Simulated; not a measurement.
# Magnetic order in a calculation of SrCoO₃

SrCoO₃ in the cubic space group Pm3̄m. Collinear spins, PBEsol+U. Red arrows stand for moments up, blue ones for moments down; the arrows' direction in space is only a way to draw them. Other atoms are drawn small. Thin lines mark a cell that repeats in the calculation.

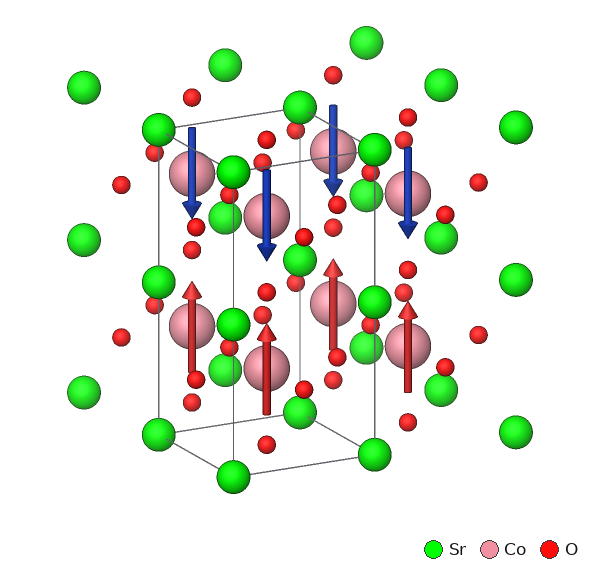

The Co atoms carry 2.32 μB each, as the program attributes them to the atoms. Counted once each, as many moments point up as down, so the order is antiferromagnetic; the picture shows some atoms more than once. Seen from any one Co atom, of the 6 Co at 3.83 Å, 4 are parallel and 2 antiparallel; of the 12 Co at 5.41 Å, 4 are parallel and 8 antiparallel; all eight Co at 6.63 Å are antiparallel. One run doesn't tell whether another order has a lower energy.

Run time: 33 s on 4 threads of Arm Neoverse V2, shared host (SCF, PBEsol+U, spin-polarised, SrCoO3, 10 atoms, k-mesh 8×8×4, cutoff 420 eV).
